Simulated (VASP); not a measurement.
**Dielectric calculation, with input and output: MgO**

System: MgO (2 atoms in the cell).
Method: Kohn-Sham DFT of a periodic cell, PBE, VASP PAW PBE potentials, recommended, no spin polarisation (VASP 6.6.1).

The structure derives from a Materials Project entry. It belongs to a series of runs on one base structure; here: grid = ENCUT=350 k=8x8x8 EDIFF=0.0001 PREC=Accurate LREAL=False SIGMA=0.01.

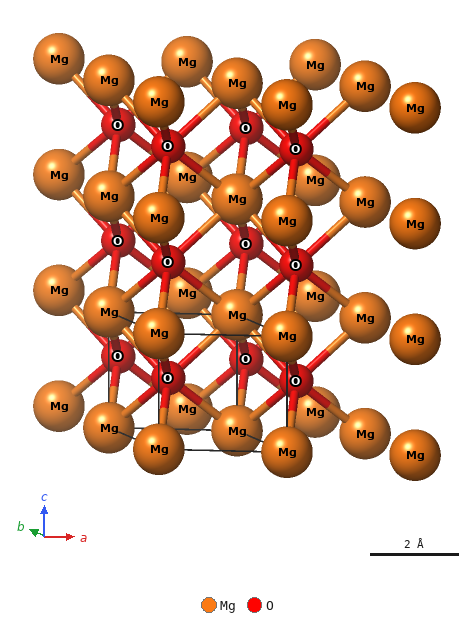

Fig. 1: The input geometry (ball-and-stick view of the cell of the calculation, repeated 2 × 2 × 3, seen slightly off an axis). Near neighbours in the crystal (not all of them lie inside the picture): Mg has 6 O at 2.16 Å; O has 6 Mg at 2.16 Å.

**INCAR**
```
SYSTEM = MgO
ALGO = Normal
EDIFF = 1E-4
ENCUT = 350
GGA = PE
ISIF = 2
ISMEAR = 0
LASPH = .True.
LCHARG = .False.
LEPSILON = .True.
LREAL = .False.
LWAVE = .False.
NELM = 100
PREC = Accurate
SIGMA = 0.01
```

**KPOINTS**
```
k-points
0
Gamma
  8 8 8
  0 0 0
```

**POSCAR**
```
MgO
1.0
    2.9380209034      0.0000000000      0.0000000000
   -1.4690104517      2.5444007392      0.0000000000
    0.0000000000      0.0000000000      2.6796800000
Mg O
1 1
Direct
    0.0000000000      0.0000000000      0.0000000000
    0.3333333333      0.6666666667      0.5000000000
```

Hardware: 1 thread of Intel Xeon (Granite Rapids), 64 GiB of memory available, shared host.

Launched with:
```bash
cat potpaw_PBE.64/Mg/POTCAR potpaw_PBE.64/O/POTCAR > POTCAR
mpirun -np 1 vasp_std > vasp.out
```

**OSZICAR**
```
N       E                     dE             d eps       ncg     rms          rms(c)
DAV:   1     0.308970128795E+01    0.30897E+01   -0.39694E+03   992   0.628E+02
DAV:   2    -0.127505572890E+02   -0.15840E+02   -0.15794E+02   944   0.106E+02
DAV:   3    -0.129292865326E+02   -0.17873E+00   -0.17873E+00  1224   0.124E+01
DAV:   4    -0.129295475287E+02   -0.26100E-03   -0.26100E-03  1104   0.395E-01
DAV:   5    -0.129295475752E+02   -0.46525E-07   -0.46525E-07  1056   0.360E-03    0.696E+00
DAV:   6    -0.113499588366E+02    0.15796E+01   -0.98173E+00   864   0.207E+01    0.247E+00
DAV:   7    -0.113098572552E+02    0.40102E-01   -0.49978E-02   944   0.252E+00    0.142E+00
DAV:   8    -0.112896552458E+02    0.20202E-01   -0.31953E-02   904   0.245E+00    0.166E-01
DAV:   9    -0.112896222090E+02    0.33037E-04   -0.21080E-04  1096   0.124E-01
   1 F= -.11289622E+02 E0= -.11289622E+02  d E =-.905122E-45
 Linear response reoptimize wavefunctions
DAV:   1    -0.112898123792E+02   -0.19017E-03   -0.29966E-04   816   0.151E-01
DAV:   2    -0.112898124640E+02   -0.84807E-07   -0.84807E-07  1280   0.107E-02
DAV:   3    -0.112898124640E+02   -0.58662E-10   -0.58669E-10  1048   0.174E-04
 Linear response G [H, r] |phi>, progress :
  Direction:   1
       N       E                     dE             d eps       ncg     rms
RMM:   1    -0.277410620901E+02   -0.27741E+02    0.49822E+01  1770   0.613E+01
RMM:   2    -0.271424313429E+02    0.59863E+00   -0.71023E-01  1330   0.809E+00
RMM:   3    -0.271450697919E+02   -0.26384E-02   -0.43900E-03  1375   0.529E-01
RMM:   4    -0.271451535331E+02   -0.83741E-04   -0.35261E-05  1390   0.527E-02
 Linear response G [H, r] |phi>, progress :
  Direction:   2
       N       E                     dE             d eps       ncg     rms
RMM:   1    -0.298998248503E+02   -0.29900E+02    0.20429E+01  1711   0.607E+01
RMM:   2    -0.301393610124E+02   -0.23954E+00   -0.67667E-01  1347   0.766E+00
RMM:   3    -0.301386137980E+02    0.74721E-03   -0.87528E-03  1375   0.536E-01
RMM:   4    -0.301383844751E+02    0.22932E-03   -0.36871E-04  1394   0.525E-02
RMM:   5    -0.301383555456E+02    0.28929E-04   -0.17170E-07   936   0.564E-03
 Linear response G [H, r] |phi>, progress :
  Direction:   3
       N       E                     dE             d eps       ncg     rms
RMM:   1    -0.286720676791E+02   -0.28672E+02    0.31561E+01  1625   0.579E+01
RMM:   2    -0.286320730106E+02    0.39995E-01   -0.52281E-01  1295   0.684E+00
RMM:   3    -0.286345338102E+02   -0.24608E-02   -0.46182E-03  1341   0.485E-01
RMM:   4    -0.286345506139E+02   -0.16804E-04   -0.55984E-05  1259   0.459E-02
 Linear response to external field (no local field effect), progress :
  Direction:   1
       N       E                     dE             d eps       ncg     rms          rms(c)
RMM:   1    -0.113884706584E+00   -0.11388E+00   -0.36373E-01  1723   0.207E+00
RMM:   2    -0.116716003193E+00   -0.28313E-02   -0.13636E-03  1304   0.294E-01
RMM:   3    -0.116723058026E+00   -0.70548E-05   -0.57148E-06  1167   0.188E-02
 Linear response to external field (no local field effect), progress :
  Direction:   2
       N       E                     dE             d eps       ncg     rms          rms(c)
RMM:   1    -0.152514440842E+00   -0.15251E+00   -0.54660E-01  1666   0.221E+00
RMM:   2    -0.155460481914E+00   -0.29460E-02   -0.17613E-03  1305   0.320E-01
RMM:   3    -0.155469490560E+00   -0.90086E-05   -0.75815E-06  1198   0.213E-02
 Linear response to external field (no local field effect), progress :
  Direction:   3
       N       E                     dE             d eps       ncg     rms          rms(c)
RMM:   1    -0.138547509033E+00   -0.13855E+00   -0.48928E-01  1605   0.200E+00
RMM:   2    -0.143270551672E+00   -0.47230E-02   -0.17749E-03  1253   0.281E-01
RMM:   3    -0.143279825860E+00   -0.92742E-05   -0.63980E-06  1024   0.172E-02
 Linear response to external field, progress :
  Direction:   1
       N       E                     dE             d eps       ncg     rms          rms(c)
RMM:   1    -0.133382362428E+00   -0.13338E+00   -0.45699E-01  5717   0.210E+00
RMM:   2    -0.136087906131E+00   -0.27055E-02   -0.15588E-03  4408   0.291E-01    0.560E-01
RMM:   3    -0.134598405603E+00    0.14895E-02   -0.15850E-03  4482   0.377E-01    0.339E-01
RMM:   4    -0.143671118907E+00   -0.90727E-02   -0.31209E-03  4438   0.533E-01    0.351E-02
RMM:   5    -0.144679007783E+00   -0.10079E-02   -0.47507E-05  4776   0.731E-02    0.714E-03
RMM:   6    -0.144806145470E+00   -0.12714E-03   -0.72677E-07  3708   0.949E-03    0.286E-03
RMM:   7    -0.144865599587E+00   -0.59454E-04   -0.28622E-07  3125   0.712E-03    0.193E-04
 Linear response to external field, progress :
  Direction:   2
       N       E                     dE             d eps       ncg     rms          rms(c)
RMM:   1    -0.133497003066E+00   -0.13350E+00   -0.45814E-01  3532   0.208E+00
RMM:   2    -0.136088593588E+00   -0.25916E-02   -0.15553E-03  2692   0.290E-01    0.560E-01
RMM:   3    -0.134590390373E+00    0.14982E-02   -0.15529E-03  2764   0.374E-01    0.339E-01
RMM:   4    -0.143679970629E+00   -0.90896E-02   -0.31379E-03  2732   0.536E-01    0.352E-02
RMM:   5    -0.144674967964E+00   -0.99500E-03   -0.48078E-05  2919   0.734E-02    0.700E-03
RMM:   6    -0.144808923661E+00   -0.13396E-03   -0.87094E-07  2284   0.990E-03    0.288E-03
RMM:   7    -0.144866078642E+00   -0.57155E-04   -0.32903E-07  1919   0.719E-03    0.182E-04
 Linear response to external field, progress :
  Direction:   3
       N       E                     dE             d eps       ncg     rms          rms(c)
RMM:   1    -0.138547685907E+00   -0.13855E+00   -0.48928E-01  2119   0.200E+00
RMM:   2    -0.143270545188E+00   -0.47229E-02   -0.17747E-03  1637   0.281E-01    0.582E-01
RMM:   3    -0.141097050508E+00    0.21735E-02   -0.16306E-03  1604   0.367E-01    0.350E-01
RMM:   4    -0.150061502527E+00   -0.89645E-02   -0.33668E-03  1574   0.539E-01    0.335E-02
RMM:   5    -0.150928032068E+00   -0.86653E-03   -0.49330E-05  1748   0.732E-02    0.738E-03
RMM:   6    -0.151027316545E+00   -0.99284E-04   -0.81997E-07  1300   0.930E-03    0.268E-03
```

**Parts of OUTCAR**
```
SYSTEM = MgO
   EDIFF = 1E-4
   ENCUT = 350
   GGA = PE
   ISIF = 2
   ISMEAR = 0
   LASPH = .True.
   LEPSILON = .True.
   LREAL = .False.
   NELM = 100
   PREC = Accurate

 Found     50 irreducible k-points:

 Following reciprocal coordinates:
            Coordinates               Weight
  0.000000  0.000000  0.000000      1.000000
  0.125000  0.000000  0.000000      6.000000
  0.250000  0.000000  0.000000      6.000000
  0.375000  0.000000  0.000000      6.000000
  0.500000  0.000000  0.000000      3.000000
  0.125000  0.125000  0.000000      6.000000
   k-points           NKPTS =     50   k-points in BZ     NKDIM =     50   number of bands    NBANDS=      8
   number of dos      NEDOS =    301   number of ions     NIONS =      2
   total plane-waves  NPLWV =   5184
   dimension x,y,z NGX =    18 NGY =   18 NGZ =   16
   dimension x,y,z NGXF=    36 NGYF=   36 NGZF=   32
   ions per type =               1   1
   NGX,Y,Z   is equivalent  to a cutoff of  10.19, 10.19,  9.93 a.u.
   NGXF,Y,Z  is equivalent  to a cutoff of  20.37, 20.37, 19.85 a.u.
 SYSTEM =  MgO
   PREC   = accura    normal or accurate (medium, high low for compatibility)
   ISTART =      0    job   : 0-new  1-cont  2-samecut
   ICHARG =      2    charge: 1-file 2-atom 10-const
   ISPIN  =      1    spin polarized calculation?
   LNONCOLLINEAR =      F non collinear calculations
   LSORBIT =      F    spin-orbit coupling
   LASPH  =      T    aspherical Exc in radial PAW
   ENCUT  =  350.0 eV  25.72 Ry    5.07 a.u.   4.48  4.48  4.09*2*pi/ulx,y,z
   NELM   =    100;   NELMIN=  2; NELMDL= -5     # of ELM steps
   EDIFF  = 0.1E-03   stopping-criterion for ELM
   LREAL  =      F    real-space projection
   EDIFFG = 0.1E-02   stopping-criterion for IOM
   NSW    =      0    number of steps for IOM
   IBRION =     -1    ionic relax: 0-MD 1-quasi-New 2-CG
   NFREE  =      0    steps in history (QN), initial steepest desc. (CG)
   ISIF   =      2    stress and relaxation
   ISYM   =      2    0-nonsym 1-usesym 2-fastsym
   POTIM  = 0.5000    time-step for ionic-motion
   TEBEG  =    0.0;   TEEND  =   0.0 temperature during run
   PSTRESS=    0.0 pullay stress
   NELECT =       8.0000    total number of electrons
   NUPDOWN=      -1.0000    fix difference up-down
   EMIN   =  10.00;   EMAX   =-10.00  energy-range for DOS
   EFERMI =   0.00;   METHOD = LEGACY
   ISMEAR =     0;   SIGMA  =   0.01  broadening in eV -4-tet -1-fermi 0-gaus
   EFERMI_NEDOS =   21; number of points for ismear=-14 and -15
   IALGO  =     38    algorithm
   IMIX   =      4    mixing-type and parameters
     AMIX     =   0.40;   BMIX     =  1.00
     AMIX_MAG =   1.60;   BMIX_MAG =  1.00
  volume/ion in A,a.u.               =      10.02        67.59
  Fermi-wavevector in a.u.,A,eV,Ry     =   1.205583  2.278221 19.775115  1.453430
  Thomas-Fermi vector in A             =   2.341275
   LORBIT       =      0    0 simple, 1 ext, 2 COOP (PROOUT), +10 PAW based schemes
   GGA     = PE    functional components
   LHFCALC =     F    Hartree Fock is set to
   AEXX    =    0.0000 exact exchange contribution
   IVDW    =     0    specifies the selected vdW correction
   LEPSILON=     T    determine dielectric tensor
   LRPA    =     F    only Hartree local field effects (RPA)
 non-spin polarized calculation
 Gauss-broadening in eV      SIGMA  =   0.01
  energy-cutoff  :      350.00
  volume of cell :       20.03
 maximum number of plane-waves:       332
 NGX is ok and might be reduce to    18
   NGX =  9   NGY =  9   NGZ =  9

--------------------------------------- Ionic step        1  -------------------------------------------

 number of electron       8.0000010 magnetization

 E-fermi :   3.3580     XC(G=0): -10.7317     alpha+bet :-12.2738

 val. band max:        3.2609883361   @ k =   0.3750   0.2500   0.0000
 cond. band min:       6.2750231290   @ k =   0.0000   0.0000   0.0000
 fundamental gap:      3.0140347929
 Fermi energy:         3.3579893232

 k-point     1 :       0.0000    0.0000    0.0000
  band No.  band energies     occupation
      1     -14.1649      2.00000
      2       2.6793      2.00000
      3       2.6794      2.00000
      4       2.9312      2.00000
      5       6.2750      0.00000
      6      15.1818      0.00000
      7      18.8781      0.00000
      8      18.8782      0.00000

 k-point     2 :       0.1250    0.0000    0.0000
  band No.  band energies     occupation
      1     -14.0367      2.00000
      2       1.7046      2.00000
      3       2.5537      2.00000
      4       2.9498      2.00000
      5       7.1829      0.00000
      6      15.1510      0.00000
      7      17.6143      0.00000
      8      19.2725      0.00000

 k-point     3 :       0.2500    0.0000    0.0000
  band No.  band energies     occupation
      1     -13.6939      2.00000
      2       0.1197      2.00000
      3       2.2957      2.00000
      4       3.0603      2.00000
      5       8.6476      0.00000
      6      14.3053      0.00000
      7      17.1291      0.00000
      8      20.1613      0.00000

 k-point     4 :       0.3750    0.0000    0.0000
  band No.  band energies     occupation
      1     -13.3157      2.00000
      2      -1.1241      2.00000
      3       2.0513      2.00000
      4       3.1796      2.00000
      5       9.6391      0.00000
      6      13.7235      0.00000
      7      16.8442      0.00000
      8      20.8950      0.00000

 k-point     5 :       0.5000    0.0000    0.0000
  band No.  band energies     occupation
      1     -13.1423      2.00000
      2      -1.5918      2.00000
      3       1.9696      2.00000
      4       3.2354      2.00000
      5       9.8872      0.00000
      6      13.8694      0.00000
      7      16.3992      0.00000
      8      21.1598      0.00000

 k-point     6 :       0.1250    0.1250    0.0000
  band No.  band energies     occupation
      1     -13.7957      2.00000
      2       0.6198      2.00000
      3       2.2475      2.00000
      4       3.0345      2.00000
      5       8.3417      0.00000
      6      14.6312      0.00000
      7      17.1622      0.00000
      8      19.7375      0.00000

 [... further k-points ...]

  FORCE on cell =-STRESS in cart. coord.  units (eV):
  Direction    XX          YY          ZZ          XY          YZ          ZX
  --------------------------------------------------------------------------------------
  -------------------------------------------------------------------------------------
  Total       -1.8076668     -1.8076668     -1.8680478      0.0000000      0.0000000      0.0000000
  in kB     -144.5791392   -144.5791392   -149.4084794      0.0000000      0.0000000      0.0000000
  external PRESSURE =    -146.1889193 kB  Pullay stress =       0.0000000 kB

 VOLUME and BASIS-vectors are now :
 -----------------------------------------------------------------------------
  energy-cutoff  :      350.00
  volume of cell :       20.03
      direct lattice vectors                 reciprocal lattice vectors
     2.938020903  0.000000000  0.000000000     0.340365175  0.196509926  0.000000000
    -1.469010452  2.544400739  0.000000000     0.000000000  0.393019851  0.000000000
     0.000000000  0.000000000  2.679680000     0.000000000  0.000000000  0.373178887

 POSITION                                       TOTAL-FORCE (eV/Angst)
 -----------------------------------------------------------------------------------
      0.00000      0.00000      0.00000        -0.000000      0.000000      0.000000
     -0.00000      1.69627      1.33984         0.000000     -0.000000      0.000000
 -----------------------------------------------------------------------------------
    total drift:                               -0.000003      0.000002     -0.000000

  FREE ENERGIE OF THE ION-ELECTRON SYSTEM (eV)
  ---------------------------------------------------
  free  energy   TOTEN  =       -11.2896222090 eV

  energy  without entropy=      -11.2896222090  energy(sigma->0) =      -11.28962221

 HEAD OF MICROSCOPIC STATIC DIELECTRIC TENSOR (INDEPENDENT PARTICLE, excluding Hartree and local field effects)
 ------------------------------------------------------
           3.458824     0.000000     0.000000
           0.000000     3.458824     0.000000
           0.000000    -0.000000     3.588586
 ------------------------------------------------------

 Free energy of the ion-electron system (eV)
  ---------------------------------------------------
  ---------------------------------------------------
  free energy    TOTEN  =        -0.14486560 eV

  energy without entropy =       -0.14486560

------------------------ aborting loop because EDIFF is reached ----------------------------------------

--------------------------------------- Ionic step        2  -------------------------------------------

------------------------ aborting loop because EDIFF is reached ----------------------------------------

--------------------------------------- Ionic step        3  -------------------------------------------

 Free energy of the ion-electron system (eV)
  ---------------------------------------------------
  ---------------------------------------------------
  free energy    TOTEN  =        -0.15102732 eV

  energy without entropy =       -0.15102732

------------------------ aborting loop because EDIFF is reached ----------------------------------------

 PIEZOELECTRIC TENSOR FIELD DIRECTION 3  (e Angst)
 -----------------------------------------------------------------------------
    -0.00013  0.00000  0.00000           (  0.00000  0.00000  0.00000)
    -0.00000 -0.00013  0.00000           (  0.00000  0.00000  0.00000)
     0.00000  0.00000  0.00046           (  0.00000  0.00000 -0.00001)

 PIEZOELECTRIC TENSOR FIELD DIRECTION 3  (C/m^2)
 -----------------------------------------------------------------------------
    -0.00010  0.00000  0.00000
    -0.00000 -0.00010  0.00000
     0.00000  0.00000  0.00037

 MACROSCOPIC STATIC DIELECTRIC TENSOR (including local field effects in DFT)
 ------------------------------------------------------
           3.370415    -0.000000     0.000000
           0.000000     3.370415     0.000000
           0.000000    -0.000000     3.477267
 ------------------------------------------------------

 PIEZOELECTRIC TENSOR (including local field effects)  for field in x, y, z        (e  Angst)
          XX          YY          ZZ          XY          YZ          ZX
  --------------------------------------------------------------------------------
  x     0.00000     0.00000     0.00000     0.32810     0.00000     0.00000
  y     0.32810    -0.32810     0.00000     0.00000     0.00000     0.00000
  z     0.00000     0.00000     0.00000     0.00000     0.00000     0.00000

 PIEZOELECTRIC TENSOR (including local field effects)  for field in x, y, z        (C/m^2)
          XX          YY          ZZ          XY          YZ          ZX
  --------------------------------------------------------------------------------
  x     0.00000     0.00000     0.00000     0.26242     0.00000     0.00000
  y     0.26242    -0.26242     0.00000     0.00000     0.00000     0.00000
  z     0.00000     0.00000     0.00000     0.00000     0.00000     0.00000

 BORN EFFECTIVE CHARGES (including local field effects) (in |e|, cummulative output)
 ---------------------------------------------------------------------------------
 ion    1
    1     1.97015     0.00000     0.00000
    2     0.00000     1.97015     0.00000
    3    -0.00000     0.00000     2.08616
 ion    2
    1    -1.97015     0.00000     0.00000
    2     0.00000    -1.97015     0.00000
    3     0.00000     0.00000    -2.08616
```

**CONTCAR**
```
MgO
   1.00000000000000
     2.9380209034000000    0.0000000000000000    0.0000000000000000
    -1.4690104517000000    2.5444007391999999    0.0000000000000000
     0.0000000000000000    0.0000000000000000    2.6796799999999998
  Mg              O
     1     1
Direct
     0.0000000000000000    0.0000000000000000    0.0000000000000000
     0.3333333332999970    0.6666666667000030    0.5000000000000000

  0.00000000E+00  0.00000000E+00  0.00000000E+00
  0.00000000E+00  0.00000000E+00  0.00000000E+00
```

**Results in brief**

- outcome: converged
- space group (tolerance 0.01 Å): P-6m2 (187)
- electrons treated: 8
- Fermi energy of the self-consistent step: 3.358 eV
- gap on the k-point mesh: 3.02 eV
- ε∞ (xx, yy, zz): 3.37, 3.37, 3.48
- wall time: 16 s
- peak memory: 0.15 GiB

Settings chosen away from the usual ones: grid = ENCUT=350 k=8x8x8 EDIFF=0.0001 PREC=Accurate LREAL=False SIGMA=0.01. The settings depart from the standard set-up of this series, which can bear on the numbers.
